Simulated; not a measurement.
# GaP: single-point calculation

- system: GaP (8 atoms in the cell)
- method: DFT PBE, scalar-relativistic, plane waves, PAW, PAW set soft_1, no spin polarisation

The structure derives from a Materials Project entry. Figures and captions count atoms from 1; the log counts them from 0 in places.

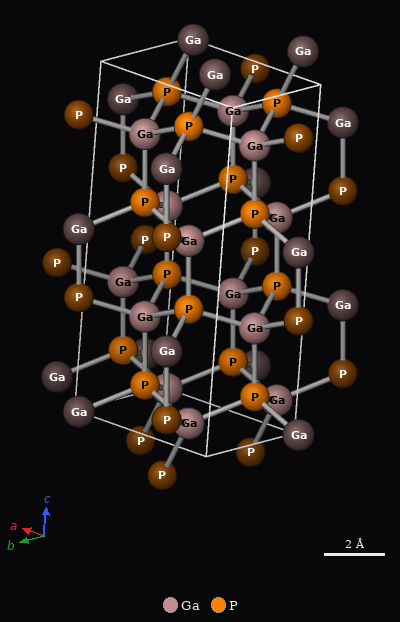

**Figure 1.** The structure as given in the input (ball-and-stick view of the cell 2 times as large as that of the calculation, set on its symmetry axes, seen at an oblique angle; neighbours outside the cell are drawn fainter). An atom can appear more than once, as a periodic image. Near neighbours in the periodic cell (some may lie outside the picture): Ga has 4 P at 2.38 to 2.53 Å; P has 4 Ga at 2.38 to 2.53 Å.

### Input
```yaml
crystal:
  lattice:
    - [-3.8814911225, 0.0, 0.0]
    - [-1.9407455612, -3.3614699166, 0.0]
    - [-1.1644473367, -0.6722939833, 12.5385305841]
  atoms:
    - { symbol: Ga, position: [0.5327538086, 0.5327538086, 0.6695642904] }
    - { symbol: Ga, position: [0.6347476626, 0.6347476626, 0.1595950201] }
    - { symbol: Ga, position: [0.1484235482, 0.1484235482, 0.9245489255] }
    - { symbol: Ga, position: [0.2504174023, 0.2504174023, 0.4145796552] }
    - { symbol: P, position: [0.4945979626, 0.4945979626, 0.8603435204] }
    - { symbol: P, position: [0.5965918166, 0.5965918166, 0.3503742502] }
    - { symbol: P, position: [0.2122615563, 0.2122615563, 0.6053588853] }
    - { symbol: P, position: [0.3142554103, 0.3142554103, 0.095389615] }
basis:
  ecutwfc: 420
kpoints:
  mp_grid: { grid: [8, 8, 2] }
hamiltonian:
  xc: pbe
  pseudopotentials: { kind: paw, paw: { folder: soft_1 } }
scf:
  occupations: { method: gaussian, width: 0.05 }
output:
  forces: true
  stress: true
  eigenvalues: true
  write_density: true
  write_potential: true
  elf: true
  volumetric_format: npy
```

Machine: 2 threads of Arm Neoverse V1, 24 GiB of memory available, shared host.

Launch command:
```bash
dft run input.yaml --threads 2 --pin off --max-ram 4096MiB --backend cpu --events-out ev --progress --plain --runs-dir out
```

### Log
```
Engine: dft, aarch64-unknown-linux-gnu
Pseudopotentials: kind: paw
Pseudopotential: Ga, paw, valence charge 13, recommended cutoff 420 eV (normal), [file]
Pseudopotential: P, paw, valence charge 5, recommended cutoff 420 eV (normal), [file]
Functional definition: PBE
  parameter kappa = 0.804
  parameter beta = 0.06672455060314922
  exchange = pbe_x(kappa = kappa, mu = beta*pi^2/3)
  correlation = pbe_c(beta = beta)
Crystal: 8 atoms, lattice volume = 163.597 Å³
Basis set: ecut = 420 eV, 3229 PW (Γ), exchange–correlation on 54×54×180 points (8 copies of the dense FFT grid, shifted against one another)
Bands: 44, of which v1, the nominal top of the filled ones, is band 36 counted from 1 (35 counted from 0)
Symmetry: 2 space group operations
Space group: Cm (ITA 8), of the structure as read, at distance tolerance 5.5e-5 Å
k-points: 42 of 128 (time reversal used)
Non-local potential: Ga, projectors of the file, l = 0: 2, l = 1: 2, l = 2: 3, l = 3: 1
Non-local potential: P, projectors of the file, l = 0: 2, l = 1: 2, l = 2: 1
PAW form: soft (Blöchl's): semilocal exchange-correlation on the pseudo side does not see the compensation charge
PAW one-centre angular grid: Ga, 590 points (default); XC on 64 Gauss nodes
PAW one-centre angular grid: P, 110 points (default); XC on 64 Gauss nodes
Initial density: superposition of atomic densities (chi_scale 0.1, normalization cell, long waves kept (reshape's long-wave potential 0.01 eV rms))
Initial wavefunctions: pseudopotential atomic-orbital guess
Functional: x = pbe(κ = 0.804, μ = 0.2195149727645171), c = pbe(β = 0.06672455060314922)
SCF iter   1: F=—  HF=-18157.907466 eV  |F-HF|=—  |Δ(HF+E_count)|=         —  Δρ=4.56e-2  dr2=2.85e0  ethr=3.10e-3  ⟨swp⟩=8.7  Hψ=8174  notcnv=0  defer=2
preconditioner: auto → Resta (q_TF=auto, 2.379 Å⁻¹)  ε∞=4.3  [insulator: Δε(μ)=0.632 eV  Ē_g=13.546 eV  σ=0.050 eV  W_gap=1.00  n_scr=44 (ndim 8)  ℏωp=24.6 eV  f_vac=0.000  D(μ)=0.00/eV (n_scr^D=0)  ε∞_Penn≈4.3]
SCF iter   2: F=—  HF=-18157.398978 eV  |F-HF|=—  |Δ(HF+E_count)|=   5.08e-1  Δρ=2.55e-2  dr2=7.71e-1  ethr=3.10e-3  ⟨swp⟩=2.8  Hψ=2916  notcnv=0  defer=110
SCF iter   3: F=—  HF=-18157.309146 eV  |F-HF|=—  |Δ(HF+E_count)|=   8.98e-2  Δρ=4.85e-3  dr2=4.60e-2  ethr=1.07e-3  ⟨swp⟩=2.3  Hψ=3378  notcnv=0  defer=110
SCF iter   4: F=—  HF=-18157.293007 eV  |F-HF|=—  |Δ(HF+E_count)|=   1.61e-2  Δρ=2.25e-3  dr2=1.14e-2  ethr=6.39e-5  ⟨swp⟩=2.0  Hψ=3476  notcnv=0  defer=110
SCF iter   5: F=—  HF=-18157.292631 eV  |F-HF|=—  |Δ(HF+E_count)|=   3.76e-4  Δρ=9.19e-4  dr2=1.73e-3  ethr=1.59e-5  ⟨swp⟩=2.0  Hψ=3450  notcnv=0  defer=110
SCF iter   6: F=—  HF=-18157.294905 eV  |F-HF|=—  |Δ(HF+E_count)|=   2.27e-3  Δρ=1.50e-4  dr2=9.77e-5  ethr=2.40e-6  ⟨swp⟩=2.1  Hψ=2490  notcnv=0  defer=110
SCF iter   7: F=—  HF=-18157.295035 eV  |F-HF|=—  |Δ(HF+E_count)|=   1.29e-4  Δρ=6.01e-5  dr2=1.28e-5  ethr=1.36e-7  ⟨swp⟩=2.0  Hψ=2477  notcnv=0  defer=110
SCF iter   8: F=—  HF=-18157.295051 eV  |F-HF|=—  |Δ(HF+E_count)|=   1.61e-5  Δρ=2.24e-5  dr2=1.16e-6  ethr=1.77e-8  ⟨swp⟩=2.3  Hψ=2620  notcnv=0  defer=110
SCF iter   9: F=—  HF=-18157.295054 eV  |F-HF|=—  |Δ(HF+E_count)|=   2.88e-6  Δρ=9.05e-6  dr2=1.79e-7  ethr=1.62e-9  ⟨swp⟩=2.0  Hψ=3250  notcnv=0  defer=110
SCF iter  10: F=-18157.295054 eV  HF=-18157.295054 eV  |F-HF|=1.67e-8  |Δ(HF+E_count)|=   6.66e-8  Δρ=3.95e-6  dr2=2.51e-8  ethr=1.39e-10  ⟨swp⟩=18.5  Hψ=15784  notcnv=0
SCF 1 converged in 10 iterations: F = -18157.295054 eV  dr2 = 2.51e-8
  greatest PAW one-centre occupation: 0.994 electrons in one spin orbital (limit 2), on the Ga atom at site 2 (counted from 0), in its partial waves of l = 2
```

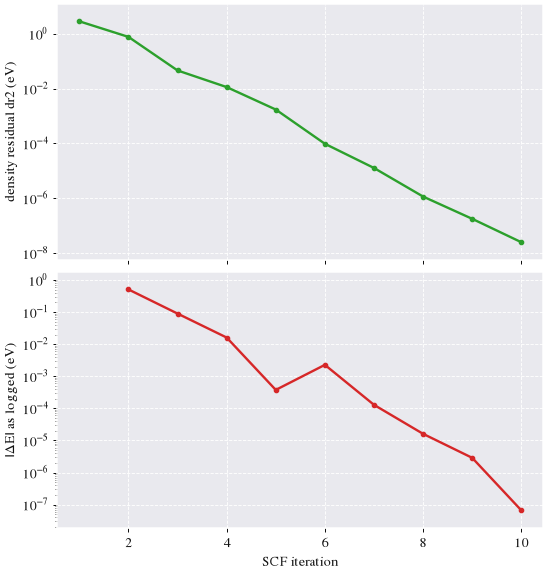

**Figure 2.** Convergence of the self-consistent field: density residual dr2 and size of the energy change against the SCF iteration. The residual falls at every step.

```
SCF converged after 10 iterations
Free energy (F): -18157.295054 eV
Harris-Foulkes:  -18157.295054 eV  (|F-HF|=1.67e-8)
Internal energy: -18157.295054 eV  (E = F + TS)
E sigma→0 (E₀):  -18157.295054 eV
Entropy (-TS):   -0.000000 eV (-0.000 meV/atom)
Fermi energy:    7.522603 eV
--- Per-component energies (eV) ---
  E_band       = -239.586867
  E_kinetic    = 720.045897
  E_local      = -6718.666306  (includes V_loc(G=0)·N_el)
  E_nonlocal   = -241.315609
  E_hartree    = 4064.030627
  E_xc         = -543.745094
  E_vxc        = -466.512096  (∫ρ·V_xc dr)
  E_paw        = -10200.065501  (= ΣΔE_a)
  E_vpaw       = -1661.199742  (= ΣTr[D̂ρ^β])
  E_aug_tail   = -0.000858  (compensation charges beyond the density's cutoff)
  E_ewald      = -5237.578210
  E_smearing   = -0.000000  (= −TS)
  E_closure    = -0.000000  (closes the sum)
  Σ components = -18157.295054   (vs F -18157.295054, Δ=0.00e0)
--- Forces (eV/Å), atoms counted from 1 ---
  atom   1  Ga    -0.20321391    -0.11732560    -0.11952524
  atom   2  Ga    -0.36091207    -0.20837268     0.47285183
  atom   3  Ga    -0.57987943    -0.33479355    -0.05874062
  atom   4  Ga    -0.00715536    -0.00413115    -0.01603690
  atom   5  P     -0.24568260    -0.14184492    -0.44402906
  atom   6  P      0.12644735     0.07300441     0.09209155
  atom   7  P      0.00286736     0.00165547    -0.00215691
  atom   8  P      1.26752689     0.73180699     0.07553325
  max |Σ_I F_I| component: 1.21e-5 eV/Å
--- Stress (GPa, compression-positive) ---
       -0.612274      -0.306469       3.458007
       -0.306469      -0.258394       1.996482
        3.458007       1.996481       2.963180
  P = ⅓ Tr σ = 0.6975 GPa (6.975 kbar)
--- Band table (eV; the first three rows and the last of 42) ---
  k-point 0: bands = ["-7.8272", "-7.8091", "-7.7837", "-7.7438", "-7.7364", "-7.6641", "-7.6139", "-7.6118", "-7.5434", "-7.5218", "-7.4973", "-7.4606", "-7.4344", "-7.4324", "-7.4277", "-7.4215", "-7.3561", "-7.3555", "-7.3460", "-7.3422", "-5.4913", "-4.6740", "-4.5764", "-3.3303", "0.4833", "3.1576", "3.3294", "5.8200", "5.9183", "5.9243", "6.1049", "6.4252", "6.5016", "6.8324", "6.9227", "7.3739", "8.1400", "8.5387", "9.0490", "9.3038", "10.7710", "10.8114", "10.8272", "10.9867"]
  k-point 1: bands = ["-7.8272", "-7.8091", "-7.7837", "-7.7438", "-7.7364", "-7.6642", "-7.6140", "-7.6118", "-7.5434", "-7.5218", "-7.4969", "-7.4610", "-7.4344", "-7.4324", "-7.4277", "-7.4215", "-7.3561", "-7.3555", "-7.3460", "-7.3422", "-5.4063", "-5.0772", "-3.8396", "-3.8119", "1.2914", "1.4206", "5.2770", "5.3610", "5.9284", "6.0335", "6.0971", "6.1103", "6.4824", "6.4837", "6.8975", "6.9435", "8.3733", "8.7740", "8.8994", "9.6593", "10.6367", "10.6522", "10.8987", "11.2604"]
  k-point 2: bands = ["-7.8324", "-7.8047", "-7.7848", "-7.7462", "-7.7352", "-7.6651", "-7.6156", "-7.6079", "-7.5428", "-7.5248", "-7.5004", "-7.4594", "-7.4389", "-7.4281", "-7.4240", "-7.4166", "-7.3586", "-7.3555", "-7.3470", "-7.3430", "-5.3176", "-4.5210", "-4.4004", "-3.1882", "0.5819", "3.0311", "3.2416", "4.5925", "5.1340", "5.4979", "5.6241", "5.6440", "5.7739", "6.2628", "6.6274", "7.2776", "8.8415", "9.3309", "9.7745", "10.0390", "10.4877", "10.8677", "11.1063", "11.3402"]
  k-point 41: bands = ["-7.8935", "-7.8059", "-7.7691", "-7.7351", "-7.7181", "-7.6768", "-7.6250", "-7.5751", "-7.5606", "-7.5265", "-7.5181", "-7.4884", "-7.4255", "-7.4102", "-7.4003", "-7.3961", "-7.3680", "-7.3619", "-7.3435", "-7.3299", "-3.4777", "-3.0734", "-2.9723", "-2.4397", "-0.1092", "0.5708", "0.6908", "1.1791", "3.5191", "4.0545", "4.2977", "4.6282", "4.7345", "5.5593", "5.6255", "5.8802", "7.7909", "8.8170", "8.8625", "9.2815", "9.9134", "10.9280", "11.1855", "12.2721"]
```

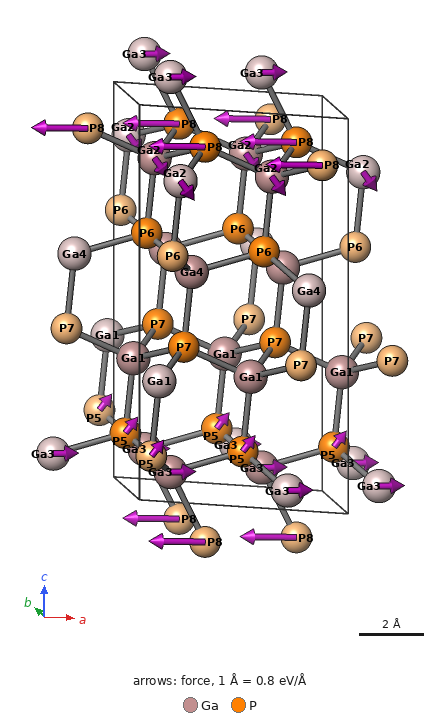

**Figure 3.** Forces on the atoms as pink arrows (ball-and-stick view of the cell 2 times as large as that of the calculation, set on its symmetry axes, seen slightly off an axis; neighbours outside the cell are drawn fainter; atoms are numbered from 1 in the order of the input); the smallest are left out. The largest act on P8 (1.47 eV/Å); Ga3 (0.67 eV/Å); Ga2 (0.63 eV/Å); P5 (0.53 eV/Å). The geometry is not a stationary point of this energy.

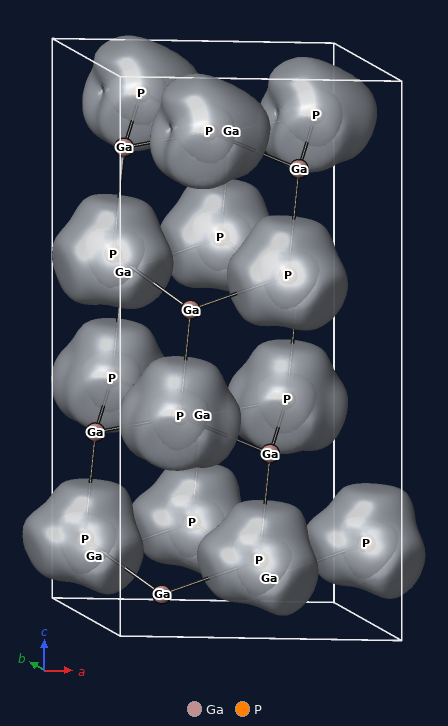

**Figure 4.** Isosurface of the electron localisation function at 0.65 (grey), seen slightly off an axis. Only the valence region is drawn (cores and ρ < 0.01 e/Å³ removed). Sticks mark near contacts. The outline is the cell set on symmetry axes. Along the contacts the grid gives the following. Ga–P (2.38 Å): the ELF is about 0.75 at the midpoint. Ga–P (2.53 Å): the ELF is about 0.70 at the midpoint. In a PAW calculation such maps are meaningful between the atoms, not at the nuclei.

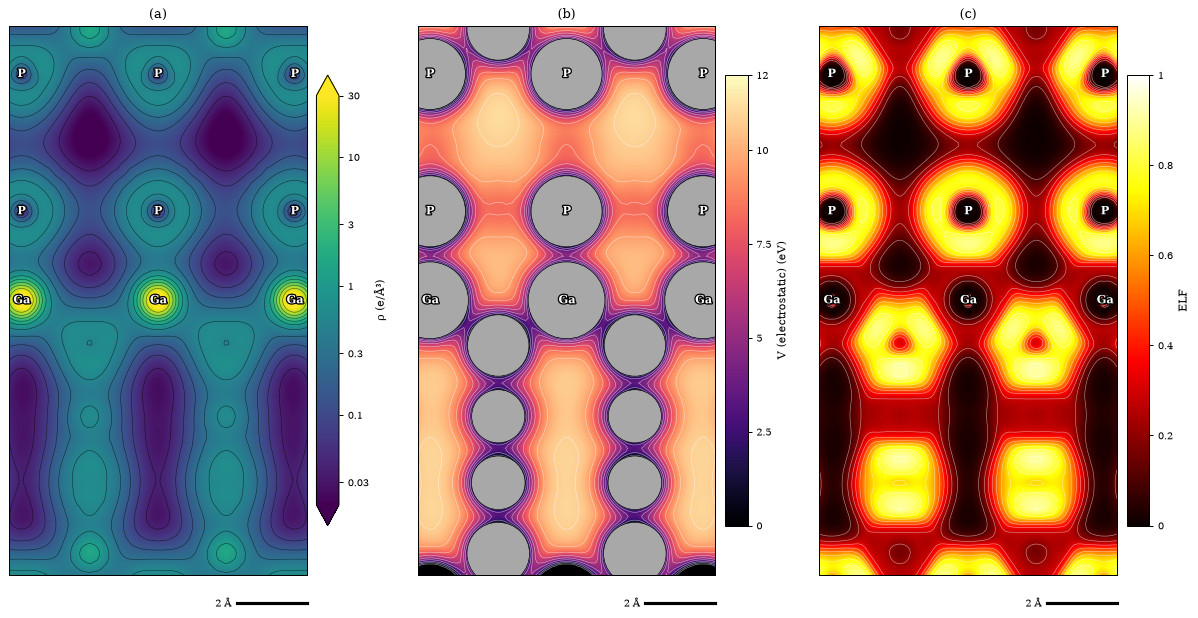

**Figure 5.** (a) valence charge density (pseudo); (b) electrostatic potential energy of an electron; (c) ELF on the (101) plane of the conventional cell. Grey discs, where drawn, cover atomic cores. Ga–P (2.53 Å): ρ at the midpoint is about 0.41 e/Å³; the ELF is about 0.70 at the midpoint. Away from the nuclei the density in this plane falls to 0.01 e/Å³ at its lowest. Outside the cores the potential energy rises away from the atoms and is highest about 2.3 Å from the nearest atoms; outside the discs it spans about 10 eV, and its zero is arbitrary.

### Results in brief

- outcome: converged
- space group (tolerance 0.01 Å): Cm (8)
- electrons treated: 72
- free energy: −18157.2951 eV
- Fermi energy: 7.523 eV
- gap on the k-point mesh: 0.30 eV
- pressure: 0.70 GPa
- largest force (length of the vector): 1.466 eV/Å
- wall time: 24 s (CPU time 48 s)
- peak memory: 0.51 GiB
